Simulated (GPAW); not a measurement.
# TiSi₂: near-edge structure at the Ti K edge

Zhiqinite (TiSi₂), orthorhombic, space group Fddd (No. 70), with a = 4.773 Å, b = 8.236 Å and c = 8.523 Å. The nearest neighbours of the Ti atom in question are ten Si at 2.54 to 2.74 Å and four Ti at 3.19 Å. The Ti K edge was computed with LDA in GPAW, from dipole transitions into the empty bands. One of the 18 atoms of the repeated cell carries a core hole, and the excited electron sits in the lowest empty state. Each line is drawn as a Gaussian of 0.94 eV full width that widens to 3.5 eV at 25 eV.

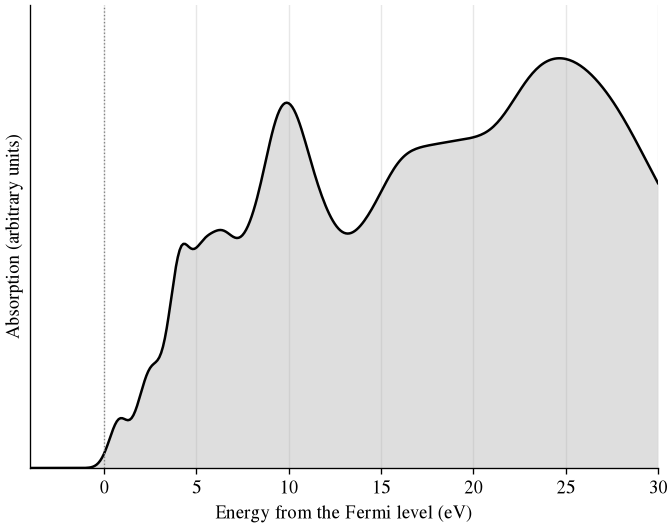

## Exercises

1. At what energy does the absorption peak in the range shown?
2. At what energy does the curve first reach half of its greatest height?
3. Which states does this edge probe?

## Answers

1. 24.7 eV above the Fermi level.
2. At about 3.9 eV.
3. The dipole rule lets the 1s electron go into empty p states of the Ti atom alone.

Quadrupole transitions into the 3d states, which add to the pre-edge, are left out. Only 5.9 Å part a hole from its images, so a larger cell could change the shape somewhat.

What the underlying runs cost (GPAW, LDA, TiSi2, cutoff 430 eV), all on 4 MPI ranks of Arm Neoverse V2, shared host:

| run | atoms | k-mesh | spectrum's k-mesh | empty bands | core hole | wall time |
| --- | --- | --- | --- | --- | --- | --- |
| SCF | 6 | 7×7×7 | – | – | – | 27 s |
| core-level spectrum | 18 | 4×4×4 | 6×6×6 | 182 | XCH | 10 min |
